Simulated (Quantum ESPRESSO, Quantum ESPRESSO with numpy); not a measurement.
# Ca2Ge: electron mobility, acoustic against temperature, fitted and tested on a withheld row

System: Ca2Ge, 2 Ca and 1 Ge in the cell, space group Fm-3m. Cell as run: a = 4.957, b = 4.957, c = 4.957 Å, angles 60.0, 60.0, 60.0°, 3 atoms. From the study “What limits the mobility in Ca2Ge”.

Method: DFT LDA, scalar-relativistic, plane waves, PseudoDojo norm-conserving pseudopotentials (Quantum ESPRESSO 7.5). Settings shared by all rows: cutoff 78 Ry, fixed occupations. The relaxation-time mobilities include in-scattering, computed again from the inputs after a first pass without it. The continuum model cannot tell whether a carrier traps itself on a few atoms, as holes do in many halides and oxides. Two models stand side by side: the polaron model dresses the carrier and counts polar modes alone, while the relaxation-time model keeps the bare mass and adds acoustic and impurity scattering, so their mobilities need not agree. Hellwarth's formula also reads low where kT is well under the phonon energy, by about 3kT/2ħω. These are closed-form models on parabolic, isotropic bands, good for trends.

Models at n = N_ionised = 1e16 cm^-3; no intervalley or optical deformation scattering.

Results; the value marked ? is withheld:

```csv
temperature (K),"electron mobility, acoustic (cm²/Vs)"
100,15600
150,8470
200,5500
300,3000
400,1950
500,?
700,840
```

Q: What electron mobility, acoustic should the row at temperature = 500 K hold? Fit a suitable law to the other rows.

**Law.** Phonon-limited mobilities often follow a power of the temperature over a limited range, a straight line of ln μ against ln T. Only rows from 200 K up are used. In symbols, ln μ = c0 + c1 ln T, with electron mobility, acoustic in cm²/Vs.

**Fit.** Least squares on 4 rows: the means are 5.88617 for ln T and 7.73197 for ln μ; the sums about the means are Sxx = 0.832076 and Sxy = -1.24813. So c1 = Sxy/Sxx = -1.5 and c0 = 7.73197 − c1 × 5.88617 = 16.561.

```csv
temperature (K),ln T,ln μ,computed,fit,computed − fit
200,5.2983,8.6125,5500,5505.8,-5.8
300,5.7038,8.0064,3000,2996.8,3.2
400,5.9915,7.5756,1950,1946.4,3.6
700,6.5511,6.7334,840,840.8,-0.8
```

The exponent is c1 = -1.5, so μ goes as T^-1.5 over this range. This recovers the T^(−3/2) law that the deformation-potential formula has built in.

**Prediction.** At temperature = 500 K, ln T = 6.2146, the fit gives ln μ = 7.2391, so the law predicts 1392.8 cm²/Vs. The computed value is 1390 cm²/Vs, 2.8 below the prediction (0.2 % of it). The row lies between fitted rows, so this is an interpolation.

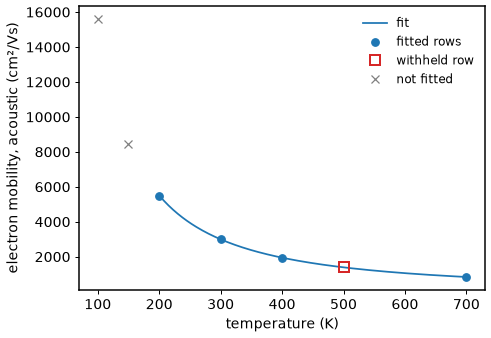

The rows, the fitted law and the withheld row.

Measured cost of this study's runs, whether or not they are used above (LDA, Ca2Ge, 3 atoms, cutoff 78 Ry), on shared hosts:

| program | run | k-mesh | dense mesh | hardware | runs | wall time |
| --- | --- | --- | --- | --- | --- | --- |
| Quantum ESPRESSO's pw.x | SCF | 4×4×4 | – | 4 MPI ranks of Arm Neoverse V2 | 1 | 5.9 s |
| Quantum ESPRESSO's pw.x | cell relaxation | 8×8×8 | – | 4 MPI ranks of Arm Neoverse V2 | 1 | 2.4 min |
| Quantum ESPRESSO's pw.x | SCF | 8×8×8 | – | 4 MPI ranks of Arm Neoverse V2 | 1 | 30 s |
| Quantum ESPRESSO's pw.x | states at fixed density | 14×14×14 | 14×14×14 | 4 MPI ranks of Arm Neoverse V2 | 1 | 77 s |
| Quantum ESPRESSO's pw.x | bands at fixed density | – | – | 4 MPI ranks of Arm Neoverse V2 | 8 | 4.4 s to 2.2 min each |
| Quantum ESPRESSO's pw.x | SCF | 6×6×6 | – | 4 MPI ranks of Arm Neoverse V2 | 4 | 13 to 26 s each |
| Quantum ESPRESSO's pw.x | relaxation of atoms | 6×6×6 | – | 4 MPI ranks of Arm Neoverse V2 | 2 | 1.7 to 1.8 min each |
| Quantum ESPRESSO's ph.x | phonons by linear response | 8×8×8 | – | 4 MPI ranks of Arm Neoverse V2 | 1 | 12 min |
| Quantum ESPRESSO's dynmat.x | zone-centre modes, IR and Raman | 8×8×8 | – | 1 thread of Arm Neoverse V2 | 2 | 0.47 s each |

Each time is that of one step. Some steps read the files of earlier runs, which need not all be listed here.

[Launcher and loader lines and one remark on files are left out of these logs.]

[Logs are printed without paths, hosts, clocks, repeated set-up lines and the standing remarks that a program may print on its own settings, such as how far it seeks lower states.]

[Hosts, paths, dates, database ids (printed as entryN), source tags and the programs' standing remarks are cut or masked in the printed files.]
